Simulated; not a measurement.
# MgS: a normal mode against strain, part 2 of 3

Aim: map the energy of MgS (F-43m, No. 216; 4 atoms in the cell) over two coordinates, and find its wells, ridges and stiffness.

DFT PBE, scalar-relativistic, plane waves, PAW.

### 7 Zone-centre phonons by finite displacements

Input file input.yaml:

```yaml
crystal:
  lattice:
    - [0.0, -2.8485905209, -2.8485905209]
    - [-2.8485905209, 0.0, -2.8485905209]
    - [2.8485905209, 2.8485905209, -5.6971810419]
  atoms:
    - { symbol: Mg, position: [0.0, 0.0, 0.0] }
    - { symbol: Mg, position: [0.5, 0.5, 0.5] }
    - { symbol: S, position: [0.375, 0.375, 0.875] }
    - { symbol: S, position: [0.875, 0.875, 0.375] }
basis:
  ecutwfc: 520.0
kpoints:
  mp_grid: { grid: [9, 9, 8] }
hamiltonian:
  xc: pbe
  pseudopotentials: { kind: paw }
scf:
  occupations: { method: gaussian, width: 0.05 }
output:
  eigenvalues: true
phonons:
  method: fd
  supercell: [1, 1, 1]
  amplitude: 0.02
  eigenvectors: true
  dielectric: false
```

Command:

```bash
dft run input.yaml --threads 1 --pin off --max-ram 2048MiB --backend cpu --events-out ev --progress --plain --runs-dir out
```

Standard output (excerpt; [...] marks lines left out):

```text
Warning: crystal.symmetry: narrowed to the stabiliser of the k-point mesh — unitary ops 12 → 4; excluded 8 operations that carry a point of the 9×9×8 mesh (shift [0, 0, 0]) off the mesh (the run samples exactly the mesh kpoints.mp_grid names, as under crystal.symmetry.detect: false, and [...]
Warning: RAYON_NUM_THREADS=1 ignored (pool sized by the plan → 1); use --threads N
[...]
Pseudopotentials: kind: paw
Pseudopotential: Mg, paw, valence charge 10, recommended cutoff 420 eV (normal), Mg.paw
Pseudopotential: S, paw, valence charge 6, recommended cutoff 420 eV (normal), S.paw
[...]
  symmetry images taken by strict's conditions (phonons.symmetry_images: auto; settled by no image being taken that strict refuses)
  ASR residual: 2.035e-4 → 0.000e0 eV/Å²; symmetrization residual: 5.373e-5 eV/Å²
  largest component of a force at the reference: 2.1e-6 eV/Å
  ASR residual per site (eV/Å²): 1.74e-4 1.74e-4 2.04e-4 2.04e-4
  Γ frequencies (cm⁻¹): 0.00 0.00 0.00 84.58 84.58 271.72 318.89 318.89 322.60 322.60 322.60 329.73
  density of states and harmonic sums: on the 18×18×10 q-mesh, interpolated from the force constants of a 1×1×1 supercell (no non-analytic term)
  largest difference from the sums on the solved wave vectors: F 3.60e-1 eV, S 6.19e-4 and C_V 2.58e-4 eV/K
[...]
```

It took 12 min on 1 thread of Arm Neoverse N1, shared host; peak memory 1 GiB.

Wavenumbers in cm⁻¹, from the file of eigenvectors (i: imaginary; no LO–TO term): 1: 0, 2: 0, 3: 0, 4: 85, 5: 85, 6: 272, 7: 319, 8: 319, 9: 323, 10: 323, 11: 323, 12: 330. The cell doubles the primitive one, so its zone centre also holds the primitive cell's point q = (0, 0, 1/2). Three modes near zero are the rigid translations.

### 8 Setting up the map

The energy is mapped over a normal mode and a strain (zone-centre modes of the cell shown, which folds in the wave vector (0, 0, 1/2) of the primitive cell).

- amplitude of mode 12 (330 cm⁻¹), largest displacement in the unstrained cell: 5 values from −0.070 to 0.070 Å
- equal normal strain along x, y and z: 5 values from −2.50 to 2.50 %

Nothing else is relaxed (the pattern is fixed in fractional coordinates). Energies count from the relaxed high-symmetry cell. Points are written as (first, second).

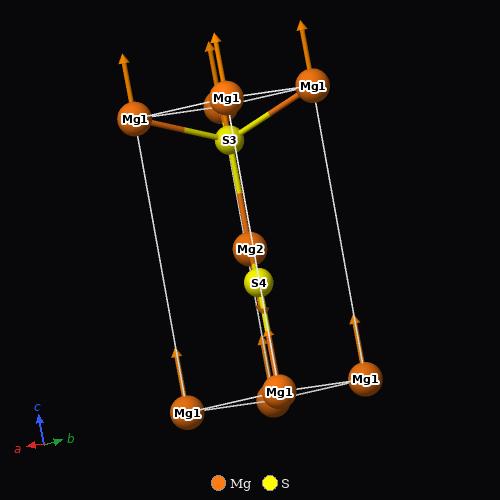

The reference structure; orange arrows give the pattern of the mode.

The patterns, per unit of each coordinate (Å):

```csv
atom,x1,y1,z1
Mg1,0.577,0.577,-0.577
Mg2,-0.577,-0.577,0.577
S3,0.251,0.251,-0.251
S4,-0.251,-0.251,0.251
```

Below, 8 of the grid's runs; all are launched alike.

### 9 Grid point (0.000 Å, −2.50 %)

Input file input.yaml:

```yaml
crystal:
  lattice:
    - [0.0, -2.7773757579, -2.7773757579]
    - [-2.7773757579, 0.0, -2.7773757579]
    - [2.7773757579, 2.7773757579, -5.5547515158]
  atoms:
    - { symbol: Mg, position: [0.0, 0.0, 0.0] }
    - { symbol: Mg, position: [0.5, 0.5, 0.5] }
    - { symbol: S, position: [0.375, 0.375, 0.875] }
    - { symbol: S, position: [0.875, 0.875, 0.375] }
basis:
  ecutwfc: 520.0
kpoints:
  mp_grid: { grid: [9, 9, 8] }
hamiltonian:
  xc: pbe
  pseudopotentials: { kind: paw }
scf:
  occupations: { method: gaussian, width: 0.05 }
output:
  forces: true
  stress: true
  eigenvalues: true
```

Command:

```bash
dft run input.yaml --threads 1 --pin off --max-ram 2048MiB --backend cpu --events-out ev --progress --plain --runs-dir out
```

Standard output (excerpt; [...] marks lines left out):

```text
Warning: crystal.symmetry: narrowed to the stabiliser of the k-point mesh — unitary ops 12 → 4; excluded 8 operations that carry a point of the 9×9×8 mesh (shift [0, 0, 0]) off the mesh (the run samples exactly the mesh kpoints.mp_grid names, as under crystal.symmetry.detect: false, and [...]
Warning: RAYON_NUM_THREADS=1 ignored (pool sized by the plan → 1); use --threads N
[...]
Pseudopotentials: kind: paw
Pseudopotential: Mg, paw, valence charge 10, recommended cutoff 420 eV (normal), Mg.paw
Pseudopotential: S, paw, valence charge 6, recommended cutoff 420 eV (normal), S.paw
[...]
  atom   2  Mg    -0.00000102    -0.00000102     0.00000072
  atom   3  S      0.00000138     0.00000138    -0.00000221
  atom   4  S      0.00000138     0.00000138    -0.00000221
[...]
--- Stress (GPa, compression-positive) ---
        4.902690      -0.000036       0.000038
       -0.000036       4.902690       0.000038
        0.000038       0.000038       4.902693
  P = ⅓ Tr σ = 4.9027 GPa (49.027 kbar)
--- Band table (eV; the first three rows and the last of 185) ---
  k-point 0: bands = ["-69.9791", "-69.9790", "-36.7376", "-36.7347", "-36.7347", "-36.7342", "-36.7342", "-36.7342", "-7.8424", "-7.0667", "0.3024", "3.2792", "3.2792", "3.6211", "3.6211", "3.6211", "7.3776", "8.9445", "11.3204", "11.3204"]
[...]
```

Wall time 56 s (1 thread of Arm Neoverse N1, shared host); peak memory 0.57 GiB.

That is 97 meV from the zero.

### 10 Point (−0.070 Å, 0.00 %)

Input file input.yaml:

```yaml
crystal:
  lattice:
    - [0.0, -2.8485905209, -2.8485905209]
    - [-2.8485905209, 0.0, -2.8485905209]
    - [2.8485905209, 2.8485905209, -5.6971810419]
  atoms:
    - { symbol: Mg, position: [0.0035466883, 0.0035466883, -0.0106406621] }
    - { symbol: Mg, position: [0.4964533117, 0.4964533117, 0.5106406621] }
    - { symbol: S, position: [0.3765398852, 0.3765398852, 0.8703808379] }
    - { symbol: S, position: [0.8734601148, 0.8734601148, 0.3796191621] }
basis:
  ecutwfc: 520.0
kpoints:
  mp_grid: { grid: [9, 9, 8] }
hamiltonian:
  xc: pbe
  pseudopotentials: { kind: paw }
scf:
  occupations: { method: gaussian, width: 0.05 }
output:
  forces: true
  stress: true
  eigenvalues: true
```

Command:

```bash
dft run input.yaml --threads 1 --pin off --max-ram 2048MiB --backend cpu --events-out ev --progress --plain --runs-dir out
```

Standard output (excerpt; [...] marks lines left out):

```text
[...]
SCF converged after 6 iterations
Free energy (F): -5657.382360 eV
[...]
E sigma→0 (E₀):  -5657.382360 eV
Fermi energy:    4.723540 eV
[...]
--- Forces (eV/Å), atoms counted from 1 ---
  atom   1  Mg     0.33711718     0.33711718    -0.33711632
  atom   2  Mg    -0.46085493    -0.46085493     0.46085618
  atom   3  S      0.29333269     0.29333269    -0.29333185
[...]
--- Stress (GPa, compression-positive) ---
        0.246527       0.205300      -0.205305
        0.205300       0.246527      -0.205305
       -0.205305      -0.205305       0.246528
  P = ⅓ Tr σ = 0.2465 GPa (2.465 kbar)
--- Band table (eV; the first three rows and the last of 185) ---
  k-point 0: bands = ["-71.0591", "-70.6585", "-37.8158", "-37.8129", "-37.8128", "-37.4153", "-37.4131", "-37.4131", "-8.3266", "-7.4857", "-0.0971", "2.4995", "2.4995", "2.9896", "3.1250", "3.1250", "6.3215", "8.0524", "10.4831", "10.4831"]
[...]
```

Run time: 67 s. Hardware: 1 thread of Arm Neoverse N1, shared host; peak memory 0.6 GiB.

That is 60 meV from the zero.

### 11 Variant: mixing.algorithm msr1, mixing.beta 0.5, mixing.ndim 8, ecutwfc left out

input.yaml: that of step 10 with these lines changed.

```diff
@@ -10,4 +10,2 @@
     - { symbol: S, position: [0.8734601148, 0.8734601148, 0.3796191621] }
-basis:
-  ecutwfc: 520.0
 kpoints:
@@ -19,5 +17,6 @@
   occupations: { method: gaussian, width: 0.05 }
+  mixing: { algorithm: msr1, beta: 0.5, ndim: 8 }
 output:
   forces: true
+  eigenvalues: true
   stress: true
-  eigenvalues: true
```

Command:

```bash
dft run input.yaml --threads 1 --pin off --max-ram 2048MiB --backend cpu --events-out ev --progress --plain --runs-dir out
```

Standard output (excerpt; [...] marks lines left out):

```text
Warning: the atoms were moved onto the symmetric positions of the space group found under crystal.symmetry.tolerance 1.0e-5 (fractional; no operation is sought that the atoms, as they stand in a round, miss by more than twice it, and no atom is moved by as much as it), and the run uses [...]
Warning: crystal.symmetry: narrowed to the stabiliser of the k-point mesh — unitary ops 6 → 2; excluded 4 operations that carry a point of the 9×9×8 mesh (shift [0, 0, 0]) off the mesh (the run samples exactly the mesh kpoints.mp_grid names, as under crystal.symmetry.detect: false, and [...]
Warning: RAYON_NUM_THREADS=1 ignored (pool sized by the plan → 1); use --threads N
[...]
Pseudopotentials: kind: paw
[...]
E sigma→0 (E₀):  -5657.381614 eV
Fermi energy:    4.723640 eV
[...]
--- Forces (eV/Å), atoms counted from 1 ---
  atom   1  Mg     0.33712988     0.33712988    -0.33712893
  atom   2  Mg    -0.46089323    -0.46089323     0.46089287
  atom   3  S      0.29336427     0.29336427    -0.29336450
  atom   4  S     -0.16959859    -0.16959859     0.16959887
[...]
--- Stress (GPa, compression-positive) ---
        0.247440       0.205368      -0.205366
        0.205368       0.247440      -0.205366
       -0.205366      -0.205366       0.247448
  P = ⅓ Tr σ = 0.2474 GPa (2.474 kbar)
--- Band table (eV; the first three rows and the last of 185) ---
  k-point 0: bands = ["-71.0579", "-70.6573", "-37.8145", "-37.8115", "-37.8115", "-37.4140", "-37.4117", "-37.4117", "-8.3265", "-7.4856", "-0.0970", "2.4996", "2.4996", "2.9897", "3.1251", "3.1251", "6.3217", "8.0525", "10.4834", "10.4834"]
[...]
```

It took 49 s on 1 thread of Arm Neoverse N1, shared host; peak memory 0.56 GiB.

```csv
run,ending,energy change,pressure (GPa),gap (eV),force (eV/Å),cycles,time
step 10,converged,0,0.2,3.20,0.80,6,67 s
variant,converged,+0.2 meV/atom,0.2,3.20,0.80,7,49 s
```

Changing the mixing and cutoff hardly moves the energy: +0.2 meV/atom.

### 12 Point (−0.070 Å, −2.50 %)

input.yaml: that of step 10 with these lines changed.

```diff
@@ -2,5 +2,5 @@
   lattice:
-    - [0.0, -2.8485905209, -2.8485905209]
-    - [-2.8485905209, 0.0, -2.8485905209]
-    - [2.8485905209, 2.8485905209, -5.6971810419]
+    - [0.0, -2.7773757579, -2.7773757579]
+    - [-2.7773757579, 0.0, -2.7773757579]
+    - [2.7773757579, 2.7773757579, -5.5547515158]
   atoms:
```

Command:

```bash
dft run input.yaml --threads 1 --pin off --max-ram 2048MiB --backend cpu --events-out ev --progress --plain --runs-dir out
```

Standard output (excerpt; [...] marks lines left out):

```text
[...]
SCF converged after 6 iterations
Free energy (F): -5657.274059 eV
[...]
E sigma→0 (E₀):  -5657.274059 eV
Fermi energy:    5.554349 eV
[...]
--- Forces (eV/Å), atoms counted from 1 ---
  atom   1  Mg     0.40237073     0.40237073    -0.40237110
  atom   2  Mg    -0.54765176    -0.54765176     0.54765075
  atom   3  S      0.37554075     0.37554075    -0.37554139
[...]
--- Stress (GPa, compression-positive) ---
        5.190460       0.253389      -0.253389
        0.253389       5.190460      -0.253389
       -0.253389      -0.253389       5.190462
  P = ⅓ Tr σ = 5.1905 GPa (51.905 kbar)
--- Band table (eV; the first three rows and the last of 185) ---
  k-point 0: bands = ["-70.1841", "-69.7922", "-36.9404", "-36.9393", "-36.9393", "-36.5526", "-36.5465", "-36.5465", "-7.9301", "-6.9926", "0.2884", "3.1233", "3.1233", "3.6310", "3.7636", "3.7636", "7.3446", "8.9695", "11.2404", "11.2404"]
[...]
```

It took 56 s on 1 thread of Arm Neoverse N1, shared host; peak memory 0.58 GiB.

Energy on the map's scale: 168 meV.

### 13 The run at (−0.070 Å, 2.50 %)

input.yaml: that of step 12 with these lines changed.

```diff
@@ -2,5 +2,5 @@
   lattice:
-    - [0.0, -2.7773757579, -2.7773757579]
-    - [-2.7773757579, 0.0, -2.7773757579]
-    - [2.7773757579, 2.7773757579, -5.5547515158]
+    - [0.0, -2.9198052839, -2.9198052839]
+    - [-2.9198052839, 0.0, -2.9198052839]
+    - [2.9198052839, 2.9198052839, -5.8396105679]
   atoms:
```

Command:

```bash
dft run input.yaml --threads 1 --pin off --max-ram 2048MiB --backend cpu --events-out ev --progress --plain --runs-dir out
```

Standard output (excerpt; [...] marks lines left out):

```text
[...]
SCF converged after 6 iterations
Free energy (F): -5657.309224 eV
[...]
E sigma→0 (E₀):  -5657.309224 eV
Fermi energy:    3.973522 eV
[...]
--- Forces (eV/Å), atoms counted from 1 ---
  atom   1  Mg     0.28171884     0.28171884    -0.28171802
  atom   2  Mg    -0.38684160    -0.38684160     0.38684183
  atom   3  S      0.22477702     0.22477702    -0.22477806
[...]
--- Stress (GPa, compression-positive) ---
       -3.313915       0.165999      -0.165995
        0.165999      -3.313915      -0.165995
       -0.165995      -0.165995      -3.313909
  P = ⅓ Tr σ = -3.3139 GPa (-33.139 kbar)
--- Band table (eV; the first three rows and the last of 185) ---
  k-point 0: bands = ["-71.8796", "-71.4727", "-38.6369", "-38.6324", "-38.6324", "-38.2276", "-38.2276", "-38.2269", "-8.6916", "-7.9300", "-0.4428", "1.9412", "1.9412", "2.4144", "2.5520", "2.5520", "5.3945", "7.2034", "9.7782", "9.7782"]
[...]
```

Wall time 71 s (1 thread of Arm Neoverse N1, shared host); peak memory 0.62 GiB.

That is 133 meV from the zero.

### 14 The run at (−0.070 Å, −1.25 %)

input.yaml: that of step 13 with these lines changed.

```diff
@@ -2,5 +2,5 @@
   lattice:
-    - [0.0, -2.9198052839, -2.9198052839]
-    - [-2.9198052839, 0.0, -2.9198052839]
-    - [2.9198052839, 2.9198052839, -5.8396105679]
+    - [0.0, -2.8129831394, -2.8129831394]
+    - [-2.8129831394, 0.0, -2.8129831394]
+    - [2.8129831394, 2.8129831394, -5.6259662788]
   atoms:
```

Command:

```bash
dft run input.yaml --threads 1 --pin off --max-ram 2048MiB --backend cpu --events-out ev --progress --plain --runs-dir out
```

Standard output (excerpt; [...] marks lines left out):

```text
[...]
SCF converged after 6 iterations
Free energy (F): -5657.353547 eV
[...]
E sigma→0 (E₀):  -5657.353547 eV
Fermi energy:    5.128213 eV
[...]
--- Forces (eV/Å), atoms counted from 1 ---
  atom   1  Mg     0.36841055     0.36841055    -0.36841225
  atom   2  Mg    -0.50253297    -0.50253297     0.50253203
  atom   3  S      0.33258154     0.33258154    -0.33258109
[...]
--- Stress (GPa, compression-positive) ---
        2.520758       0.228144      -0.228148
        0.228144       2.520758      -0.228148
       -0.228148      -0.228148       2.520758
  P = ⅓ Tr σ = 2.5208 GPa (25.208 kbar)
--- Band table (eV; the first three rows and the last of 185) ---
  k-point 0: bands = ["-70.6286", "-70.2320", "-37.3851", "-37.3831", "-37.3831", "-36.9906", "-36.9865", "-36.9865", "-8.1326", "-7.2457", "0.0903", "2.8026", "2.8026", "3.3015", "3.4355", "3.4355", "6.8204", "8.5019", "10.8548", "10.8548"]
[...]
```

It took 66 s on 1 thread of Arm Neoverse N1, shared host; peak memory 0.58 GiB.

Energy on the map's scale: 89 meV.

### 15 Grid point (0.000 Å, 1.25 %)

Input file input.yaml:

```yaml
crystal:
  lattice:
    - [0.0, -2.8841979024, -2.8841979024]
    - [-2.8841979024, 0.0, -2.8841979024]
    - [2.8841979024, 2.8841979024, -5.7683958049]
  atoms:
    - { symbol: Mg, position: [0.0, 0.0, 0.0] }
    - { symbol: Mg, position: [0.5, 0.5, 0.5] }
    - { symbol: S, position: [0.375, 0.375, 0.875] }
    - { symbol: S, position: [0.875, 0.875, 0.375] }
basis:
  ecutwfc: 520.0
kpoints:
  mp_grid: { grid: [9, 9, 8] }
hamiltonian:
  xc: pbe
  pseudopotentials: { kind: paw }
scf:
  occupations: { method: gaussian, width: 0.05 }
output:
  forces: true
  stress: true
  eigenvalues: true
```

Command:

```bash
dft run input.yaml --threads 1 --pin off --max-ram 2048MiB --backend cpu --events-out ev --progress --plain --runs-dir out
```

Standard output (excerpt; [...] marks lines left out):

```text
Warning: crystal.symmetry: narrowed to the stabiliser of the k-point mesh — unitary ops 12 → 4; excluded 8 operations that carry a point of the 9×9×8 mesh (shift [0, 0, 0]) off the mesh (the run samples exactly the mesh kpoints.mp_grid names, as under crystal.symmetry.detect: false, and [...]
Warning: RAYON_NUM_THREADS=1 ignored (pool sized by the plan → 1); use --threads N
[...]
Pseudopotentials: kind: paw
Pseudopotential: Mg, paw, valence charge 10, recommended cutoff 420 eV (normal), Mg.paw
Pseudopotential: S, paw, valence charge 6, recommended cutoff 420 eV (normal), S.paw
[...]
  atom   2  Mg    -0.00000203    -0.00000203     0.00000076
  atom   3  S      0.00000162     0.00000162    -0.00000086
  atom   4  S      0.00000162     0.00000162    -0.00000086
[...]
--- Stress (GPa, compression-positive) ---
       -1.901117      -0.000032       0.000027
       -0.000032      -1.901117       0.000027
        0.000027       0.000027      -1.901120
  P = ⅓ Tr σ = -1.9011 GPa (-19.011 kbar)
--- Band table (eV; the first three rows and the last of 185) ---
  k-point 0: bands = ["-71.2666", "-71.2666", "-38.0227", "-38.0211", "-38.0211", "-38.0208", "-38.0208", "-38.0208", "-8.4085", "-7.8041", "-0.2555", "2.3743", "2.3743", "2.6818", "2.6818", "2.6818", "5.8758", "7.5977", "10.2228", "10.2228"]
[...]
```

Run time: 91 s. Hardware: 1 thread of Arm Neoverse N1, shared host; peak memory 0.62 GiB.

Energy on the map's scale: 21 meV.

### 16 The run at (0.000 Å, −1.25 %)

input.yaml: that of step 15 with these lines changed.

```diff
@@ -2,5 +2,5 @@
   lattice:
-    - [0.0, -2.8841979024, -2.8841979024]
-    - [-2.8841979024, 0.0, -2.8841979024]
-    - [2.8841979024, 2.8841979024, -5.7683958049]
+    - [0.0, -2.8129831394, -2.8129831394]
+    - [-2.8129831394, 0.0, -2.8129831394]
+    - [2.8129831394, 2.8129831394, -5.6259662788]
   atoms:
```

Command:

```bash
dft run input.yaml --threads 1 --pin off --max-ram 2048MiB --backend cpu --events-out ev --progress --plain --runs-dir out
```

Standard output (excerpt; [...] marks lines left out):

```text
Warning: crystal.symmetry: narrowed to the stabiliser of the k-point mesh — unitary ops 12 → 4; excluded 8 operations that carry a point of the 9×9×8 mesh (shift [0, 0, 0]) off the mesh (the run samples exactly the mesh kpoints.mp_grid names, as under crystal.symmetry.detect: false, and [...]
Warning: RAYON_NUM_THREADS=1 ignored (pool sized by the plan → 1); use --threads N
[...]
Pseudopotentials: kind: paw
Pseudopotential: Mg, paw, valence charge 10, recommended cutoff 420 eV (normal), Mg.paw
Pseudopotential: S, paw, valence charge 6, recommended cutoff 420 eV (normal), S.paw
[...]
  atom   2  Mg    -0.00000174    -0.00000174     0.00000039
  atom   3  S      0.00000215     0.00000215    -0.00000086
  atom   4  S      0.00000215     0.00000215    -0.00000086
[...]
--- Stress (GPa, compression-positive) ---
        2.258620      -0.000038       0.000028
       -0.000038       2.258620       0.000028
        0.000028       0.000028       2.258618
  P = ⅓ Tr σ = 2.2586 GPa (22.586 kbar)
--- Band table (eV; the first three rows and the last of 185) ---
  k-point 0: bands = ["-70.4219", "-70.4218", "-37.1794", "-37.1771", "-37.1771", "-37.1766", "-37.1766", "-37.1766", "-8.0394", "-7.3252", "0.1060", "2.9606", "2.9606", "3.2907", "3.2907", "3.2907", "6.8519", "8.4781", "10.9404", "10.9404"]
[...]
```

It took 66 s on 1 thread of Arm Neoverse N1, shared host; peak memory 0.58 GiB.

Energy on the map's scale: 23 meV.

### 17 Grid point (−0.070 Å, 1.25 %)

Input file input.yaml:

```yaml
crystal:
  lattice:
    - [0.0, -2.8841979024, -2.8841979024]
    - [-2.8841979024, 0.0, -2.8841979024]
    - [2.8841979024, 2.8841979024, -5.7683958049]
  atoms:
    - { symbol: Mg, position: [0.0035466883, 0.0035466883, -0.0106406621] }
    - { symbol: Mg, position: [0.4964533117, 0.4964533117, 0.5106406621] }
    - { symbol: S, position: [0.3765398852, 0.3765398852, 0.8703808379] }
    - { symbol: S, position: [0.8734601148, 0.8734601148, 0.3796191621] }
basis:
  ecutwfc: 520.0
kpoints:
  mp_grid: { grid: [9, 9, 8] }
hamiltonian:
  xc: pbe
  pseudopotentials: { kind: paw }
scf:
  occupations: { method: gaussian, width: 0.05 }
output:
  forces: true
  stress: true
  eigenvalues: true
```

Command:

```bash
dft run input.yaml --threads 1 --pin off --max-ram 2048MiB --backend cpu --events-out ev --progress --plain --runs-dir out
```

Standard output (excerpt; [...] marks lines left out):

```text
[...]
SCF converged after 6 iterations
Free energy (F): -5657.365943 eV
[...]
E sigma→0 (E₀):  -5657.365943 eV
Fermi energy:    4.339058 eV
[...]
--- Forces (eV/Å), atoms counted from 1 ---
  atom   1  Mg     0.30828835     0.30828835    -0.30828851
  atom   2  Mg    -0.42237428    -0.42237428     0.42237302
  atom   3  S      0.25749315     0.25749315    -0.25749285
[...]
--- Stress (GPa, compression-positive) ---
       -1.683479       0.184652      -0.184655
        0.184652      -1.683479      -0.184655
       -0.184655      -0.184655      -1.683481
  P = ⅓ Tr σ = -1.6835 GPa (-16.835 kbar)
--- Band table (eV; the first three rows and the last of 185) ---
  k-point 0: bands = ["-71.4759", "-71.0718", "-38.2329", "-38.2291", "-38.2291", "-37.8273", "-37.8266", "-37.8266", "-8.5127", "-7.7135", "-0.2746", "2.2127", "2.2127", "2.6942", "2.8309", "2.8309", "5.8467", "7.6199", "10.1246", "10.1246"]
[...]
```

Run time: 69 s. Hardware: 1 thread of Arm Neoverse N1, shared host; peak memory 0.61 GiB.

That is 76 meV from the zero.

(Continued in part 3 of 3.)
